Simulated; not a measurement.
# TiAl$_{2}$: what the fields show

The calculation's input:

```
crystal:
  lattice:
    - [1.8887267236, -5.8401459362, 0.0]
    - [1.8887267236, 5.8401459362, 0.0]
    - [0.0, 0.0, 3.9477120756]
  atoms:
    - { symbol: Ti, position: [0.6560576955, 0.3439423045, 0.0] }
    - { symbol: Ti, position: [0.3439423045, 0.6560576955, 0.0] }
    - { symbol: Al, position: [0.0, 0.0, 0.0] }
    - { symbol: Al, position: [0.8269820961, 0.1730179039, 0.5] }
    - { symbol: Al, position: [0.1730179039, 0.8269820961, 0.5] }
    - { symbol: Al, position: [0.5, 0.5, 0.5] }
basis:
  ecutwfc: 520.0
kpoints:
  mp_grid: { grid: [12, 12, 12] }
hamiltonian:
  xc: lda
  pseudopotentials: { kind: paw, paw: { folder: soft_1 } }
scf:
  occupations: { method: gaussian, width: 0.15 }
output:
  forces: true
  stress: true
  eigenvalues: true
  write_density: true
  write_potential: true
  elf: true
  volumetric_format: npy
```

Run with:

```sh
dft run input.yaml --threads 4 --pin off --max-ram 8192MiB --backend cpu --events-out ev --progress --plain --runs-dir out
```

Below, planes, directions and counts refer to the conventional cell (a = 3.78 Å, b = 11.68 Å, c = 3.95 Å, α = 90.00°, β = 90.00°, γ = 90.00°).

Space group Cmmm; a point of a scan over the structure, not its minimum; computed pressure about 6 GPa in this cell; computed without spin polarisation; PAW files of the earlier set (soft_1).

These are results of DFT LDA, scalar-relativistic, plane waves, PAW, not measurements.

The density is the valence pseudo-density of a PAW calculation; it isn't the true density close to the nuclei.

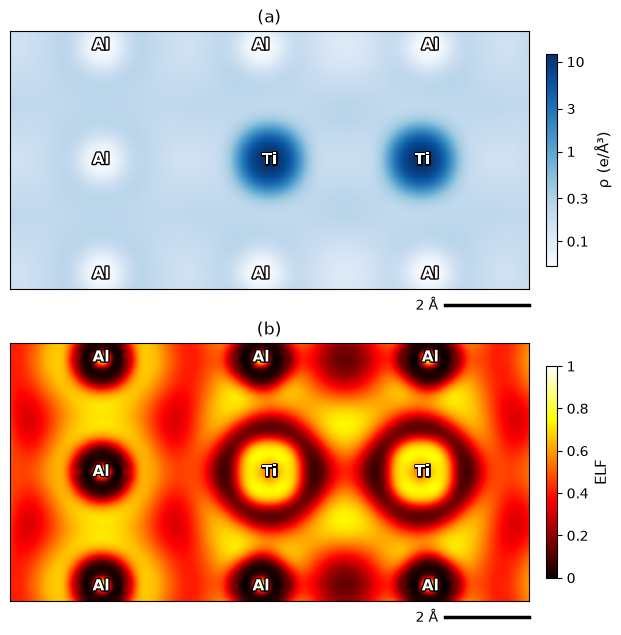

Figure 1. (a) valence pseudo-density; (b) electron localisation function on the (101) plane of the conventional cell.

### Interpret the plot.

- The plane passes through Ti and Al nuclei.
- Al–Al (2.73 Å): ρ at the midpoint is about 0.25 e/Å³; the ELF peaks at about 0.70 between the atoms.
- Ti–Al (2.74 Å): the density is about 0.23 e/Å³ at the midpoint; the ELF is about 0.35 at the midpoint.
- Between the atoms the lowest density in this plane is 0.11 e/Å³.
- The features right at Ti lie inside the PAW spheres, where the map follows smoothed inner orbitals and isn't to be read closely.

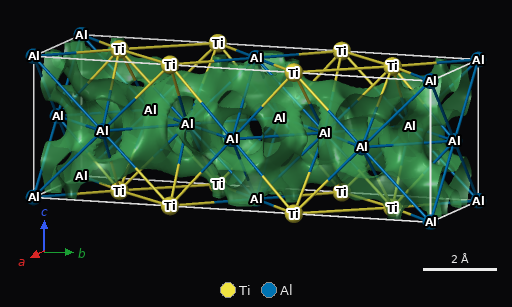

Figure 2. Isosurface of the ELF at 0.6 (green), seen slightly off an axis. Core shells and regions of very low density are left out. Sticks mark near contacts.

### Where are the electrons localised?

The surface consists of one network that runs through the whole crystal, counted in one cell of 12 atoms. Regions shared between cells count once. Profiles from the grid: Al–Al (2.61 Å): the ELF peaks at about 0.70 between the atoms. Ti–Al (2.62 Å): the ELF is about 0.35 at the midpoint.

### Does the calculation make it a metal, or give it a gap?

It is metallic or semimetallic at this level of theory: no gap opens.

Cost: the LDA single point behind this (6 atoms in its input) took 21 s on 4 threads of Arm Neoverse V1, with a peak memory of 0.88 GiB. The host was shared, so the time is rough. The program was a development build.
